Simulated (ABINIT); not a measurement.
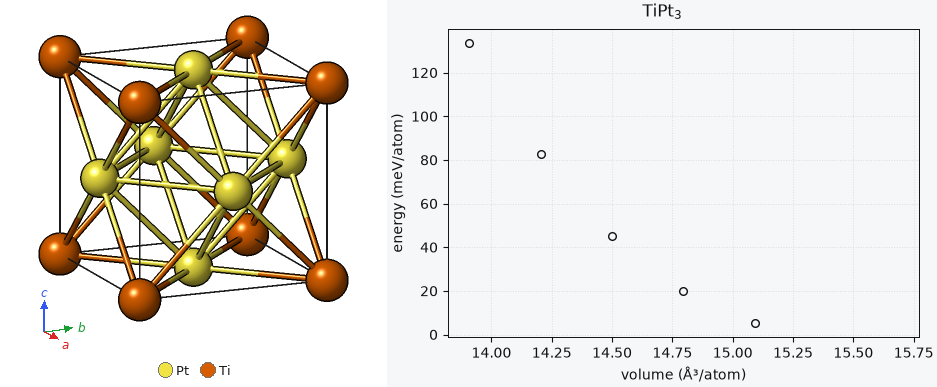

The plot gives the computed energy against volume for TiPt₃, space group Pm-3m (No. 221). The conventional cell is drawn beside the plot.

Cell as given: a = 3.897 Å, b = 3.897 Å, c = 3.897 Å, α = 90.00°, β = 90.00°, γ = 90.00°; 4 atoms.

Calculation (ABINIT 10.8.3): plane-wave DFT, no spin polarisation; energies at scaled volumes of the given cell, shape and fractions fixed, counted from the fit's minimum, third-order Birch-Murnaghan fit. Level: PBE.

- k mesh: 7×7×7
- occupations: Fermi–Dirac
- smearing width: 0.05 eV
- potentials: JTH PAW PBE v2.0
- wave cutoff: 435.4 eV
- program settings: ecut fine grid 870.764 eV

The points at volume 15.39 Å³/atom and 15.68 Å³/atom are left out of the plot. What values does the calculation give there?

```tsv
volume (Å³/atom)	energy (meV/atom)
15.39	0
15.68	3
```

Note: pressures at fixed basis lie under the slope of the energies; spin-orbit coupling left out, heavy elements.

Time and hardware: the PBE equation of state behind this (4 atoms in its input) took 6.7 min (wall time) on one thread of Arm Neoverse V1. Command: `abinit run.abi > log 2>&1`. The host was shared with other jobs.
